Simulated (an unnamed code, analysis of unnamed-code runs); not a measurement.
# V_La in La2O3 (P-3m1), charge 0, part 2 of 2

How does the lattice of La2O3 (P-3m1) respond to V_La at charge 0, and which states lie at the filling edge? The model is a cell of 90 host atoms with 1 La taken out.

unnamed code; plane-wave PAW DFT, PBE; relaxation and single points of a defect supercell.

So far: Starting point; Geometry, PBE.

### Step 3. Levels and charges at this geometry

Level of this step: plane-wave PAW DFT, PBE; single point of a neutral defect supercell on the structure relaxed with PBE; PAW set soft_1 (unnamed code).

This run also reports how far each state near the gap is spread, and the spin density at the nuclei.

File q0_M1.point/input.yaml:

```yaml
crystal:
  checkpoint: "../q0_M1.relax_smeared.run"
  host: checkpoint
basis:
  ecutwfc: 420
  xc_grid: 2
hamiltonian:
  xc: pbe
  pseudopotentials: { kind: paw, paw: { folder: soft_1 } }
kpoints:
  mp_grid: { grid: [1, 1, 1] }
magnetization:
  spin_polarized: true
  initial_magnetization: 1
  spin_locking: { lock_magnetization: hard }
scf:
  occupations: { method: fermi_dirac, width: 0.01 }
  max_iter: 80
output:
  forces: true
  eigenvalues: true
  charged_corrections:
    epsilon: [4.91, 4.91, 4.84]
    static_epsilon: [26.3, 26.3, 27.07]
    defect_position: [0.555556, 0.444444, 0.376315]
  eigenstates: { localisation: true }
  populations: true
  efg: {}
checkpoint:
  read: "../q0_M1.relax_smeared.run"
  write: "../q0_M1.point.run"
  compress: false
  write_wavefunctions: false
  write_every: 100000
```

The run is started by

```console
$ dft run input.yaml --threads 4 --pin off --max-ram 11304MiB --backend cpu --events-out ev --progress --plain --runs-dir out
```

Numbers of over 12 decimals in the logs are rounded to 6 here.

The program printed:

```text
[...]
crystal.checkpoint: the structure is that of <dir>, a `relax` run, at its step 11: its result, under pbe at a charge of 0 e; 89 atoms read, 0 with a starting moment; crystal.structure_sha256 for this input is
La: projections on atomic orbitals take those of the free atom [Kr 4d10] 4f0 5s2 5p6 5d1 6s2, of charge +0.00 (hamiltonian.pseudopotentials.projection_atoms); the dataset's partial waves leave at most 1.9e-5 of an orbital's norm unspanned inside its sphere
La: output.efg is read without spin–orbit coupling, which moves field gradients at and beside such atoms by some per cent and up to a factor of two; PAW files take it under magnetization.noncollinear and magnetization.spin_orbit
[...]
Crystal: 89 atoms, lattice volume = 1497.829 Å³
Basis set: ecut = 420 eV, 29333 PW (Γ), exchange–correlation on 160×160×180 points (8 copies of the dense FFT grid, shifted against one another)
Bands: 444, of which v1, the nominal top of the filled ones, is band 355 counted from 1 (354 counted from 0)
Symmetry: 1 space group operations
[...]
k-points: 1
[...]
Stability of the state it starts from, as read at its close in the collinear treatment: not read negative (Ritz values of 1 − χ₀K, real part plus size of imaginary part, from 0.97 to 1.1, by its mixing steps under no symmetry); [...]
Starting moments: Σ|m| = 1 μB on 89 of 89 sites; this step starts from the density that it was given
[...]
SCF iter   1: F=—  HF=-249562.607911 eV  |F-HF|=—  |Δ(HF+E_count)|=         —  Δρ=2.46e-7 (↑2.46e-7 ↓1.75e-7)  dr2=2.53e-9  dr2_m=1.92e-10  M=1.000 μB ∫|m|=2.768 μB  β_m=0.30  ethr=1.14e-12  ⟨swp⟩=3.5  Hψ=2173  notcnv=0
[...]
SCF iter   2: F=-249562.607911 eV  HF=-249562.607911 eV  |F-HF|=3.35e-9  |Δ(HF+E_count)|=  9.02e-10  Δρ=3.16e-7 (↑3.16e-7 ↓2.61e-7)  dr2=5.62e-9  dr2_m=3.85e-10  M=1.000 μB ∫|m|=2.768 μB  ethr=1.00e-12  ⟨swp⟩=2.0  Hψ=1304  notcnv=0
SCF 1 converged in 2 iterations: F = -249562.607911 eV  dr2 = 5.62e-9
[...]
SCF converged after 2 iterations
[...]
Magnetization: 1.0000 μB (355.0000 up, 354.0000 down)
Absolute magnetization: 2.7989 μB (∫|ρ↑−ρ↓|, with the PAW one-centre terms)
[...]
Per-site moments (μB) at R_I (Å): [(0.00215061, 0.947937), (-0.00161266, 0.971444), (0.000935113, 0.968245), [... 86 left out ...]
Free energy (F): -249562.607911 eV
[...]
Internal energy: -249562.606528 eV  (E = F + TS)
E sigma→0 (E₀):  -249562.607219 eV
Entropy (-TS):   -0.001384 eV (-0.016 meV/atom)
Fermi energy:    9.021925 (↑ 9.015812, ↓ 9.024604) eV
[...]
--- Forces (eV/Å), atoms counted from 1 ---
  atom   1  La     0.00188254     0.00281356    -0.00231622
  atom   2  La    -0.00076320    -0.00026393    -0.00075581
  [... 31 atoms left out ...]
  atom  34  O     -0.00039842    -0.00008880     0.00007211
  [... 2 atoms left out ...]
  atom  37  La    -0.00059506    -0.00082189    -0.00013158
  [... 4 atoms left out ...]
  atom  42  O     -0.00068637    -0.00070521     0.00297838
  atom  43  O     -0.00069874     0.00034885     0.00039370
  [... 3 atoms left out ...]
  atom  47  O      0.00000321     0.00015464    -0.00083823
  [... 1 atom left out ...]
  atom  49  O     -0.00065586    -0.00063876     0.00176057
  [... 23 atoms left out ...]
  atom  73  O      0.00025635     0.00025733     0.00063860
  [... 2 atoms left out ...]
  atom  76  La     0.00151460    -0.00011412     0.00027256
  [... 2 atoms left out ...]
  atom  79  O      0.00086604    -0.00111433     0.00271720
  [... 9 atoms left out ...]
  atom  89  O      0.00034817     0.00104153     0.00244451
  max |Σ_I F_I| component: 1.45e-5 eV/Å
--- PAW observables at the nuclei: V_zz in 10²¹ V/m², potentials from the cell's mean, atoms counted from 1 ---
  [... 66 lines on atoms farther from the defect left out ...]
  atom  34  O  V_zz =    +1.372426   η = 0.5145   by run symmetry: allowed
            electrostatic potential = -628.353665 V   contact ρ = 2162.449972 e/Å³   contact ρ_s (e/Å³): all electrons +0.003607, valence +0.006626
  [... 4 lines on atoms farther from the defect left out ...]
  atom  37  La V_zz =   +14.843881   η = 0.4225   by run symmetry: allowed
[...]
atom  42  O  V_zz =    -0.173167   η = 0.7667   by run symmetry: allowed
[...]
atom  43  O  V_zz =    +1.372183   η = 0.5142   by run symmetry: allowed
[...]
atom  47  O  V_zz =    +1.282131   η = 0.0026   by run symmetry: allowed
[...]
atom  49  O  V_zz =    +4.648294   η = 0.3336   by run symmetry: allowed
[...]
atom  73  O  V_zz =    +1.442595   η = 0.5346   by run symmetry: allowed
[...]
atom  76  La V_zz =   +14.879082   η = 0.4177   by run symmetry: allowed
[...]
atom  79  O  V_zz =    +4.524468   η = 0.3419   by run symmetry: allowed
[...]
atom  89  O  V_zz =    +4.520244   η = 0.3422   by run symmetry: allowed
[...]
--- Band table (eV) ---
[...]
--- Löwdin populations: 89 sites ---
  site symbol       q [e]    m [muB]
     0     La     10.1336     0.0071
     1     La     10.1731     0.0027
  [... 31 atoms left out ...]
    33      O      6.4665     0.0027
  [... 2 atoms left out ...]
    36     La     10.0898    -0.0001
  [... 4 atoms left out ...]
    41      O      6.4978     0.0351
    42      O      6.4666     0.0028
  [... 3 atoms left out ...]
    46      O      6.4904     0.0067
  [... 1 atom left out ...]
    48      O      6.5790    -0.2342
  [... 23 atoms left out ...]
    72      O      6.4665     0.0376
  [... 2 atoms left out ...]
    75     La     10.0902    -0.0073
  [... 2 atoms left out ...]
    78      O      6.5785     0.2339
  [... 9 atoms left out ...]
    88      O      6.5785     0.2337
  spilling = 0.002016 (of n_electrons = 709.000000)
```

Wall time 51 s (4 threads of Arm Neoverse V1, shared host); peak memory 3.4 GiB; 3.3 min of CPU time.

From eigenstates.tsv, first k-point; energies on the run's zero. The participation number counts the atoms that a state is spread over, of 89; bands count from 0.

| spin | band | energy (eV) | occupation | participation | largest share on | share |
| --- | --- | --- | --- | --- | --- | --- |
| down | 348 | 8.902 | 1.00 | 31.9 | O84 | 0.08 |
| down | 349 | 8.929 | 1.00 | 40.1 | O43 | 0.05 |
| down | 350 | 8.934 | 1.00 | 37.8 | O74 | 0.05 |
| down | 351 | 8.952 | 1.00 | 41.4 | O73 | 0.06 |
| down | 352 | 8.962 | 1.00 | 38.0 | O64 | 0.05 |
| down | 353 | 8.970 | 1.00 | 17.5 | O89 | 0.13 |
| down | 354 | 9.075 | 0.01 | 22.2 | O79 | 0.09 |
| down | 355 | 9.094 | 0.00 | 22.7 | O79 | 0.11 |
| down | 356 | 12.974 | 0.00 | 72.2 | La65 | 0.02 |
| down | 357 | 12.976 | 0.00 | 72.5 | La65 | 0.02 |
| down | 358 | 13.044 | 0.00 | 61.5 | La60 | 0.04 |
| up | 349 | 8.886 | 1.00 | 26.7 | O44 | 0.13 |
| up | 350 | 8.907 | 1.00 | 36.1 | O73 | 0.08 |
| up | 351 | 8.915 | 1.00 | 34.5 | O44 | 0.08 |
| up | 352 | 8.941 | 1.00 | 39.7 | O62 | 0.05 |
| up | 353 | 8.944 | 1.00 | 19.1 | O49 | 0.19 |
| up | 354 | 8.951 | 1.00 | 44.7 | O73 | 0.04 |
| up | 355 | 9.074 | 0.00 | 12.7 | O49 | 0.20 |
| up | 356 | 12.973 | 0.00 | 72.1 | La65 | 0.02 |
| up | 357 | 12.975 | 0.00 | 72.6 | La65 | 0.02 |
| up | 358 | 13.043 | 0.00 | 61.7 | La60 | 0.04 |
| up | 359 | 13.050 | 0.00 | 53.4 | La26 | 0.04 |

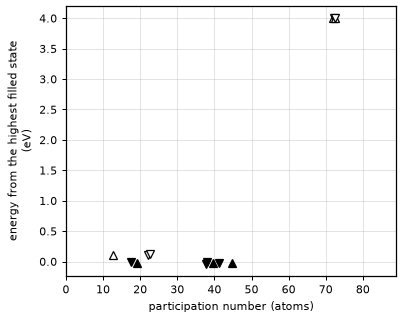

States next to the filling edge at the first k-point: energy against spread. Filled marks are occupied, open marks empty; triangles up and down are the spins.

Under PBE at the zone centre alone, the highest filled state is spin down, spread over 17 of 89 atoms, and the lowest empty one, 0.10 eV above it, is spin up, spread over 13 of 89 atoms.

Valence electrons by atom (Löwdin), nearest atoms first, with the excess over far atoms of the same element, which can also hold differences between inequivalent host sites (the log counts sites from 0):

| atom | distance from the centre (Å) | electrons | excess |
| --- | --- | --- | --- |
| O73 | 2.52 | 6.466 | -0.076 |
| O34 | 2.52 | 6.467 | -0.076 |
| O43 | 2.52 | 6.467 | -0.075 |
| O79 | 3.06 | 6.578 | 0.036 |
| O49 | 3.06 | 6.579 | 0.037 |
| O89 | 3.06 | 6.578 | 0.036 |
| O42 | 3.46 | 6.498 | -0.044 |
| O47 | 3.66 | 6.490 | -0.052 |

The largest moments in the atoms' spheres: O49 -0.21, O79 0.21, O89 0.21, O44 -0.16, O84 0.15, O74 0.15 μB.

From the caveats of place-levels on the PBE run of this state at the zone centre alone, each cut to its opening words:

- charge 0 (1 μB): its only k-point is the zone centre, where a defect's energies can be off by tenths of an eV or more
- charge 0 (1 μB): its displacements don't fall off away from the defect: farther atoms stand 0.04 Å off the host's places
- charge 0 (1 μB): flagged: stability check not made

### Step 4. Outcome

```
charge                                                                 : 0
total moment                                                           : 1.00 μB, locked in the input
energy gained in the first finished relaxation of this state as set up : 2.37 eV, from the randomly displaced start
largest displacement from the ideal sites                              : 1.00 Å
atoms nearest to the centre                                            : O 2.52, O 2.52, O 2.52, O 3.06, O 3.06, O 3.06 Å
highest filled state at the first k-point                              : spin down, spread over 17 of 89 atoms
lowest empty state at the first k-point                                : 0.10 eV above it, spin up, spread over 13 of 89 atoms
largest moment in an atom's sphere                                     : -0.21 μB on O49; 2 others come within a tenth of that
```

In words: With three holes on this vacancy, spin 3/2 (3 μB) is the likely ground state, so this state at a lower moment may be an excited one. place-levels (PBE) holds charge 0 at 3 μB (lowest) and 1 μB (0.02 eV over the lowest), and puts (0/−1) at 0.11 eV above the valence top, with a gap of 3.84 eV. At charge 0 the cell relaxes by 2.37 eV from its start (a figure that depends in part on that start) in its first finished relaxation; after the last one (PBE) atoms stand up to 1.00 Å from the ideal sites; at the first k-point the highest filled state is spread over 17 of 89 atoms and the lowest empty one lies 0.10 eV above it. The energy fell by 2.369 eV from the randomly displaced start; against the sites as typed, O42 ends farthest off, by 1.00 Å, once the mean shift is taken out. Limits: sampling at the zone centre alone can move energies of charged and open-shell states by tenths of an eV or more in cells of this size; PBE makes the gap too small and tends to spread out bound carriers; spin–orbit coupling, which can matter with heavy atoms, is left out.

[Logs are printed without paths, hosts, clocks, repeated set-up lines and the standing remarks that a program may print on its own settings, such as how far it seeks lower states.]

[Hosts, paths, dates, database ids (printed as entryN), source tags and the programs' standing remarks are cut or masked in the printed files.]

[A defect's name tells the site on which it was built; relaxed atoms can leave that site.]

[For some hosts the program warned that the k-mesh of the response run may be too coarse for force constants and the static dielectric constant; such warnings are not shown here.]
